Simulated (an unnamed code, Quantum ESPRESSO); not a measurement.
# MgS (Niningerite): converging a phonon run, part 3 of 5

Which settings are enough for the phonons of MgS (Niningerite)?

Quantum ESPRESSO 7.5; DFT PBE, scalar-relativistic, plane waves, PseudoDojo norm-conserving pseudopotentials.

So far. Step 6 (Modes with the sum rule): The rule also moves an optical mode by 6.8 cm⁻¹. Step 7 (Modes along a direction of q (1 0 0)): The field moves one mode, from 224 to 389 cm⁻¹; the others stay. The relaxed cell has a = 5.231 Å (conventional setting).

## Step 11: Zone-centre response, cutoff 42 Ry

It starts from a fresh copy of the ground state of step 10.

File ph.in:

```
phonons
&INPUTPH
  prefix = 'x'
  outdir = './tmp'
  fildyn = 's.dyn'
  tr2_ph = 1.0d-18
  epsil  = .true.
/
0.000000000000 0.000000000000 0.000000000000
```

On the command line:

```
OMP_NUM_THREADS=1 mpirun -n 2 ph.x -nk 2 -in ph.in > ph.out
```

The log of the run:

```text
[banners, grids, parts of the stress and lines that vanish by symmetry left out]
[banner, memory and clock lines left out]
Program PHONON v.7.5

[...]
Exchange-correlation= PBE
                           (   1   4   3   4   0   0   0)
[...]
kinetic-energy cut-off    =      42.0000  Ry
     charge density cut-off    =     168.0000  Ry
     convergence threshold     =      1.0E-18
[...]
Exchange-correlation= PBE
                           (   1   4   3   4   0   0   0)
[...]
q = (   0.0000000   0.0000000   0.0000000 )
     49 Sym.Ops. (with q -> -q+G )
     G cutoff =  415.8819  (   8801 G-vectors)     FFT grid: ( 30, 30, 30)
     number of k points=    29
[...]
Mode symmetry, O_h (m-3m)  point group:
[...]
Dielectric constant
[...]
End of electric fields calculation
          Dielectric constant in cartesian axis
          (       5.572944239      -0.000000000      -0.000000000 )
[...]
Ey  (       -0.00000        2.57096        0.00000 )
      Ez  (       -0.00000        0.00000        2.57096 )
           atom    2  S     Mean Z*:       -2.40240
      Ex  (       -2.40240        0.00000        0.00000 )
      Ey  (        0.00000       -2.40240       -0.00000 )
      Ez  (        0.00000       -0.00000       -2.40240 )
          Effective charges Sum: Mean:        0.16856
[...]
Effective charges (d Force / dE) in cartesian axis with asr applied:
           atom    1  Mg    Mean Z*:        2.48668
[...]
atom    2  S     Mean Z*:       -2.48668
[...]
q = (    0.000000000   0.000000000   0.000000000 )
[...]
freq (    1) =       1.646207 [THz] =      54.911564 [cm-1]
     freq (    2) =       1.646207 [THz] =      54.911564 [cm-1]
     freq (    3) =       1.646207 [THz] =      54.911564 [cm-1]
     freq (    4) =       6.861602 [THz] =     228.878398 [cm-1]
     freq (    5) =       6.861602 [THz] =     228.878398 [cm-1]
     freq (    6) =       6.861602 [THz] =     228.878398 [cm-1]
[...]
Mode symmetry, O_h (m-3m)  point group:
     freq (   1-   3) =         54.9  [cm-1]   --> T_1u G_15  G_4- I
     freq (   4-   6) =        228.9  [cm-1]   --> T_1u G_15  G_4- I
```

Hardware: 2 MPI ranks of Arm Neoverse N1, shared host.

## Step 12: Self-consistent run for the response, cutoff 55 Ry

File scf.in:

```
&CONTROL
  calculation = 'scf'
  prefix      = 'x'
  outdir      = './tmp'
  pseudo_dir  = './pseudo'
  tprnfor     = .true.
  tstress     = .true.
/
&SYSTEM
  ibrav       = 2
  celldm(1)   = 9.88576446
  nat         = 2
  ntyp        = 2
  ecutwfc     = 55.0
  occupations = 'fixed'
  nbnd        = 10
/
&ELECTRONS
  conv_thr         = 1.0d-12
  mixing_beta      = 0.7
  electron_maxstep = 100
/
ATOMIC_SPECIES
 Mg     24.3050  Mg.upf
 S      32.0600  S.upf
ATOMIC_POSITIONS crystal
 Mg     0.000000000   0.000000000   0.000000000
 S      0.500000000   0.500000000   0.500000000
K_POINTS automatic
 8 8 8 0 0 0
```

On the command line:

```
OMP_NUM_THREADS=1 mpirun -n 2 pw.x -nk 2 -in scf.in > scf.out
```

The log of the run:

```text
[banners, grids, parts of the stress and lines that vanish by symmetry left out]
[banner, memory and clock lines left out]
Program PWSCF v.7.5

[...]
kinetic-energy cutoff     =      55.0000  Ry
     charge density cutoff     =     220.0000  Ry
     scf convergence threshold =      1.0E-12
[...]
Exchange-correlation= PBE
                           (   1   4   3   4   0   0   0)
[...]
48 Sym. Ops., with inversion, found
[...]
number of k points=    29
[...]
End of self-consistent calculation
[...]
highest occupied, lowest unoccupied level (ev):     6.2011    8.9145
!    total energy              =    -140.90239979 Ry
[...]
convergence has been achieved in  10 iterations
[...]
atom    1 type  1   force =     0.00000000    0.00000000   -0.00000000
     atom    2 type  2   force =    -0.00000000   -0.00000000    0.00000000
     Total force =     0.000000     Total SCF correction =     0.000000
[...]
total   stress  (Ry/bohr**3)                   (kbar)     P=     -454.28
[...]
XML data file, charge density, pseudopotentials, collected wavefunctions
```

Hardware: 2 MPI ranks.

## Step 13: Linear response at Γ, cutoff 55 Ry

It starts from a fresh copy of the ground state of step 12.

ph.in is that of step 11.

On the command line:

```
OMP_NUM_THREADS=1 mpirun -n 2 ph.x -nk 2 -in ph.in > ph.out
```

The log of the run:

```text
[banners, grids, parts of the stress and lines that vanish by symmetry left out]
[banner, memory and clock lines left out]
Program PHONON v.7.5

[...]
Exchange-correlation= PBE
                           (   1   4   3   4   0   0   0)
[...]
kinetic-energy cut-off    =      55.0000  Ry
     charge density cut-off    =     220.0000  Ry
     convergence threshold     =      1.0E-18
[...]
Exchange-correlation= PBE
                           (   1   4   3   4   0   0   0)
[...]
q = (   0.0000000   0.0000000   0.0000000 )
     49 Sym.Ops. (with q -> -q+G )
     G cutoff =  544.6073  (  13371 G-vectors)     FFT grid: ( 36, 36, 36)
     number of k points=    29
[...]
Mode symmetry, O_h (m-3m)  point group:
[...]
Dielectric constant
[...]
End of electric fields calculation
          Dielectric constant in cartesian axis
          (       5.477884324       0.000000000       0.000000000 )
[...]
Ey  (       -0.00000        2.38881        0.00000 )
      Ez  (       -0.00000        0.00000        2.38881 )
           atom    2  S     Mean Z*:       -2.36406
      Ex  (       -2.36406        0.00000        0.00000 )
      Ey  (        0.00000       -2.36406       -0.00000 )
      Ez  (        0.00000       -0.00000       -2.36406 )
          Effective charges Sum: Mean:        0.02476
[...]
Effective charges (d Force / dE) in cartesian axis with asr applied:
           atom    1  Mg    Mean Z*:        2.37643
[...]
atom    2  S     Mean Z*:       -2.37643
[...]
q = (    0.000000000   0.000000000   0.000000000 )
[...]
freq (    1) =       1.695474 [THz] =      56.554912 [cm-1]
     freq (    2) =       1.695474 [THz] =      56.554912 [cm-1]
     freq (    3) =       1.695474 [THz] =      56.554912 [cm-1]
     freq (    4) =       7.078717 [THz] =     236.120567 [cm-1]
     freq (    5) =       7.078717 [THz] =     236.120567 [cm-1]
     freq (    6) =       7.078717 [THz] =     236.120567 [cm-1]
[...]
Mode symmetry, O_h (m-3m)  point group:
     freq (   1-   3) =         56.6  [cm-1]   --> T_1u G_15  G_4- I
     freq (   4-   6) =        236.1  [cm-1]   --> T_1u G_15  G_4- I
```

## Step 14: Self-consistent run for the response, cutoff 67 Ry

scf.in: that of step 12 with these lines changed.

```diff
@@ -13,3 +13,3 @@
   ntyp        = 2
-  ecutwfc     = 55.0
+  ecutwfc     = 67.0
   occupations = 'fixed'
```

On the command line:

```
OMP_NUM_THREADS=1 mpirun -n 2 pw.x -nk 2 -in scf.in > scf.out
```

The log of the run:

```text
[banners, grids, parts of the stress and lines that vanish by symmetry left out]
[banner, memory and clock lines left out]
Program PWSCF v.7.5

[...]
kinetic-energy cutoff     =      67.0000  Ry
     charge density cutoff     =     268.0000  Ry
     scf convergence threshold =      1.0E-12
[...]
Exchange-correlation= PBE
                           (   1   4   3   4   0   0   0)
[...]
48 Sym. Ops., with inversion, found
[...]
number of k points=    29
[...]
End of self-consistent calculation
[...]
highest occupied, lowest unoccupied level (ev):     6.1847    8.9310
!    total energy              =    -141.00328723 Ry
[...]
convergence has been achieved in  11 iterations
[...]
atom    1 type  1   force =    -0.00000000   -0.00000000    0.00000000
     atom    2 type  2   force =     0.00000000    0.00000000   -0.00000000
     Total force =     0.000000     Total SCF correction =     0.000000
[...]
total   stress  (Ry/bohr**3)                   (kbar)     P=      -53.33
[...]
XML data file, charge density, pseudopotentials, collected wavefunctions
```

## Step 15: Linear response at Γ, cutoff 67 Ry

It starts from a fresh copy of the ground state of step 14.

ph.in is that of step 13.

On the command line:

```
OMP_NUM_THREADS=1 mpirun -n 2 ph.x -nk 2 -in ph.in > ph.out
```

The log of the run:

```text
[banners, grids, parts of the stress and lines that vanish by symmetry left out]
[banner, memory and clock lines left out]
Program PHONON v.7.5

[...]
Exchange-correlation= PBE
                           (   1   4   3   4   0   0   0)
[...]
kinetic-energy cut-off    =      67.0000  Ry
     charge density cut-off    =     268.0000  Ry
     convergence threshold     =      1.0E-18
[...]
Exchange-correlation= PBE
                           (   1   4   3   4   0   0   0)
[...]
q = (   0.0000000   0.0000000   0.0000000 )
     49 Sym.Ops. (with q -> -q+G )
     G cutoff =  663.4307  (  17933 G-vectors)     FFT grid: ( 40, 40, 40)
     number of k points=    29
[...]
Mode symmetry, O_h (m-3m)  point group:
[...]
Dielectric constant
[...]
End of electric fields calculation
          Dielectric constant in cartesian axis
          (       5.470072370       0.000000000      -0.000000000 )
[...]
Ey  (        0.00000        2.35551       -0.00000 )
      Ez  (        0.00000       -0.00000        2.35551 )
           atom    2  S     Mean Z*:       -2.35980
      Ex  (       -2.35980       -0.00000       -0.00000 )
      Ey  (       -0.00000       -2.35980        0.00000 )
      Ez  (       -0.00000        0.00000       -2.35980 )
          Effective charges Sum: Mean:       -0.00429
[...]
Effective charges (d Force / dE) in cartesian axis with asr applied:
           atom    1  Mg    Mean Z*:        2.35765
[...]
atom    2  S     Mean Z*:       -2.35765
[...]
q = (    0.000000000   0.000000000   0.000000000 )
[...]
freq (    1) =       1.633354 [THz] =      54.482810 [cm-1]
     freq (    2) =       1.633354 [THz] =      54.482810 [cm-1]
     freq (    3) =       1.633354 [THz] =      54.482810 [cm-1]
     freq (    4) =       7.026846 [THz] =     234.390352 [cm-1]
     freq (    5) =       7.026846 [THz] =     234.390352 [cm-1]
     freq (    6) =       7.026846 [THz] =     234.390352 [cm-1]
[...]
Mode symmetry, O_h (m-3m)  point group:
     freq (   1-   3) =         54.5  [cm-1]   --> T_1u G_15  G_4- I
     freq (   4-   6) =        234.4  [cm-1]   --> T_1u G_15  G_4- I
```

The highest optical mode without the LO-TO term lies at 234.4 cm⁻¹, -1.7 from the run before.

## Step 16: Zone-centre response, cutoff 84 Ry

It starts from a fresh copy of the ground state of step 4.

ph.in is that of step 15.

The log of the run:

```text
[banners, grids, parts of the stress and lines that vanish by symmetry left out]
[banner, memory and clock lines left out]
Program PHONON v.7.5

[...]
Exchange-correlation= PBE
                           (   1   4   3   4   0   0   0)
[...]
kinetic-energy cut-off    =      84.0000  Ry
     charge density cut-off    =     336.0000  Ry
     convergence threshold     =      1.0E-18
[...]
Exchange-correlation= PBE
                           (   1   4   3   4   0   0   0)
[...]
q = (   0.0000000   0.0000000   0.0000000 )
     49 Sym.Ops. (with q -> -q+G )
     G cutoff =  831.7639  (  25101 G-vectors)     FFT grid: ( 45, 45, 45)
     number of k points=    29
[...]
Mode symmetry, O_h (m-3m)  point group:
[...]
Dielectric constant
[...]
End of electric fields calculation
          Dielectric constant in cartesian axis
          (       5.469734369       0.000000000       0.000000000 )
[...]
Ey  (       -0.00000        2.35131        0.00000 )
      Ez  (       -0.00000        0.00000        2.35131 )
           atom    2  S     Mean Z*:       -2.36014
      Ex  (       -2.36014        0.00000        0.00000 )
      Ey  (        0.00000       -2.36014        0.00000 )
      Ez  (        0.00000       -0.00000       -2.36014 )
          Effective charges Sum: Mean:       -0.00883
[...]
Effective charges (d Force / dE) in cartesian axis with asr applied:
           atom    1  Mg    Mean Z*:        2.35573
[...]
atom    2  S     Mean Z*:       -2.35573
[...]
q = (    0.000000000   0.000000000   0.000000000 )
[...]
freq (    1) =       1.377508 [THz] =      45.948726 [cm-1]
     freq (    2) =       1.377508 [THz] =      45.948726 [cm-1]
     freq (    3) =       1.377508 [THz] =      45.948726 [cm-1]
     freq (    4) =       6.918025 [THz] =     230.760472 [cm-1]
     freq (    5) =       6.918025 [THz] =     230.760472 [cm-1]
     freq (    6) =       6.918025 [THz] =     230.760472 [cm-1]
[...]
Mode symmetry, O_h (m-3m)  point group:
     freq (   1-   3) =         45.9  [cm-1]   --> T_1u G_15  G_4- I
     freq (   4-   6) =        230.8  [cm-1]   --> T_1u G_15  G_4- I
```

The highest optical mode without the LO-TO term lies at 230.8 cm⁻¹, -3.6 from the run before.

## Step 17: Self-consistent run for the response, cutoff 105 Ry

scf.in: that of step 14 with these lines changed.

```diff
@@ -13,3 +13,3 @@
   ntyp        = 2
-  ecutwfc     = 67.0
+  ecutwfc     = 105.0
   occupations = 'fixed'
```

On the command line:

```
OMP_NUM_THREADS=1 mpirun -n 2 pw.x -nk 2 -in scf.in > scf.out
```

The log of the run:

```text
[banners, grids, parts of the stress and lines that vanish by symmetry left out]
[banner, memory and clock lines left out]
Program PWSCF v.7.5

[...]
kinetic-energy cutoff     =     105.0000  Ry
     charge density cutoff     =     420.0000  Ry
     scf convergence threshold =      1.0E-12
[...]
Exchange-correlation= PBE
                           (   1   4   3   4   0   0   0)
[...]
48 Sym. Ops., with inversion, found
[...]
number of k points=    29
[...]
End of self-consistent calculation
[...]
highest occupied, lowest unoccupied level (ev):     6.1819    8.9324
!    total energy              =    -141.01079037 Ry
[...]
convergence has been achieved in  10 iterations
[...]
atom    1 type  1   force =    -0.00000000   -0.00000000   -0.00000000
     atom    2 type  2   force =     0.00000000    0.00000000    0.00000000
     Total force =     0.000000     Total SCF correction =     0.000000
[...]
total   stress  (Ry/bohr**3)                   (kbar)     P=        0.02
[...]
XML data file, charge density, pseudopotentials, collected wavefunctions
```

Hardware: 2 MPI ranks.

## Step 18: Linear response at Γ, cutoff 105 Ry

It starts from a fresh copy of the ground state of step 17.

ph.in is that of step 16.

On the command line:

```
OMP_NUM_THREADS=1 mpirun -n 2 ph.x -nk 2 -in ph.in > ph.out
```

The log of the run:

```text
[banners, grids, parts of the stress and lines that vanish by symmetry left out]
[banner, memory and clock lines left out]
Program PHONON v.7.5

[...]
Exchange-correlation= PBE
                           (   1   4   3   4   0   0   0)
[...]
kinetic-energy cut-off    =     105.0000  Ry
     charge density cut-off    =     420.0000  Ry
     convergence threshold     =      1.0E-18
[...]
Exchange-correlation= PBE
                           (   1   4   3   4   0   0   0)
[...]
q = (   0.0000000   0.0000000   0.0000000 )
     49 Sym.Ops. (with q -> -q+G )
     G cutoff = 1039.7049  (  35053 G-vectors)     FFT grid: ( 45, 45, 45)
     number of k points=    29
[...]
Mode symmetry, O_h (m-3m)  point group:
[...]
Dielectric constant
[...]
End of electric fields calculation
          Dielectric constant in cartesian axis
          (       5.469893350       0.000000000       0.000000000 )
[...]
Ey  (        0.00000        2.35129       -0.00000 )
      Ez  (        0.00000       -0.00000        2.35129 )
           atom    2  S     Mean Z*:       -2.36016
      Ex  (       -2.36016       -0.00000       -0.00000 )
      Ey  (       -0.00000       -2.36016        0.00000 )
      Ez  (       -0.00000        0.00000       -2.36016 )
          Effective charges Sum: Mean:       -0.00887
[...]
Effective charges (d Force / dE) in cartesian axis with asr applied:
           atom    1  Mg    Mean Z*:        2.35572
[...]
atom    2  S     Mean Z*:       -2.35572
[...]
q = (    0.000000000   0.000000000   0.000000000 )
[...]
freq (    1) =       1.375076 [THz] =      45.867592 [cm-1]
     freq (    2) =       1.375076 [THz] =      45.867592 [cm-1]
     freq (    3) =       1.375076 [THz] =      45.867592 [cm-1]
     freq (    4) =       6.917058 [THz] =     230.728219 [cm-1]
     freq (    5) =       6.917058 [THz] =     230.728219 [cm-1]
     freq (    6) =       6.917058 [THz] =     230.728219 [cm-1]
[...]
Mode symmetry, O_h (m-3m)  point group:
     freq (   1-   3) =         45.9  [cm-1]   --> T_1u G_15  G_4- I
     freq (   4-   6) =        230.7  [cm-1]   --> T_1u G_15  G_4- I
```

The highest optical mode without the LO-TO term lies at 230.7 cm⁻¹, -0.0 from the run before.

## Step 19: The series together: ecutwfc

No sum rule. Series, by row:

```tsv
ecutwfc (Ry)	mode 1 (cm⁻¹)	mode 2 (cm⁻¹)	mode 3 (cm⁻¹)	mode 4 (cm⁻¹)	mode 5 (cm⁻¹)	mode 6 (cm⁻¹)	mean ε∞	pressure (GPa)
29	66.81	66.81	66.81	266.7	266.7	266.7	5.984	-569.2
42	54.91	54.91	54.91	228.9	228.9	228.9	5.573	-213.8
55	56.55	56.55	56.55	236.1	236.1	236.1	5.478	-45.43
67	54.48	54.48	54.48	234.4	234.4	234.4	5.47	-5.33
84	45.95	45.95	45.95	230.8	230.8	230.8	5.47	-0.01
105	45.87	45.87	45.87	230.7	230.7	230.7	5.47	0
```

Shifts of the modes along the series. Table of frequency less that of the tightest run, optical mode 1 by ecutwfc:

```tsv
ecutwfc (Ry)	frequency less that of the tightest run, optical mode 1 (cm⁻¹)
29.0	36
42.0	-1.85
55.0	5.39
67.0	3.66
84.0	0.03
105.0	0
```

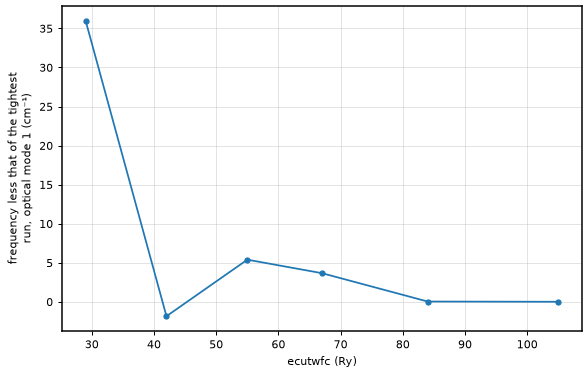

Frequency less that of the tightest run, optical mode 1, plotted against ecutwfc.

The optical modes lie up to 36.0 cm⁻¹ from the reference run of the series, and 0.03 cm⁻¹ in the run next to it. These are the frequencies of ph.x before the sum rule.

## Step 20: Ground state, conv_thr 0.0001 Ry

scf.in: that of step 17 with these lines changed.

```diff
@@ -13,3 +13,3 @@
   ntyp        = 2
-  ecutwfc     = 105.0
+  ecutwfc     = 84.0
   occupations = 'fixed'
@@ -18,3 +18,3 @@
 &ELECTRONS
-  conv_thr         = 1.0d-12
+  conv_thr         = 1.0d-04
   mixing_beta      = 0.7
```

On the command line:

```
OMP_NUM_THREADS=1 mpirun -n 2 pw.x -nk 2 -in scf.in > scf.out
```

The log of the run:

```text
[banners, grids, parts of the stress and lines that vanish by symmetry left out]
[banner, memory and clock lines left out]
Program PWSCF v.7.5

[...]
kinetic-energy cutoff     =      84.0000  Ry
     charge density cutoff     =     336.0000  Ry
     scf convergence threshold =      1.0E-04
[...]
Exchange-correlation= PBE
                           (   1   4   3   4   0   0   0)
[...]
48 Sym. Ops., with inversion, found
[...]
number of k points=    29
[...]
End of self-consistent calculation
[...]
highest occupied, lowest unoccupied level (ev):     6.1649    8.9306
!    total energy              =    -141.01074129 Ry
[...]
convergence has been achieved in   4 iterations
[...]
atom    1 type  1   force =     0.00000000    0.00000000    0.00000000
     atom    2 type  2   force =     0.00000000    0.00000000    0.00000000
     Total force =     0.000000     Total SCF correction =     0.000000
[...]
total   stress  (Ry/bohr**3)                   (kbar)     P=        2.57
[...]
XML data file, charge density, pseudopotentials, collected wavefunctions
```

(Continued in part 4 of 5.)

[Host names and launcher messages were left out of these logs when they were recorded.]

[Logs are printed without paths, hosts, clocks, repeated set-up lines and the standing remarks that a program may print on its own settings, such as how far it seeks lower states.]

[Hosts, paths, dates, database ids (printed as entryN), source tags and the programs' standing remarks are cut or masked in the printed files.]
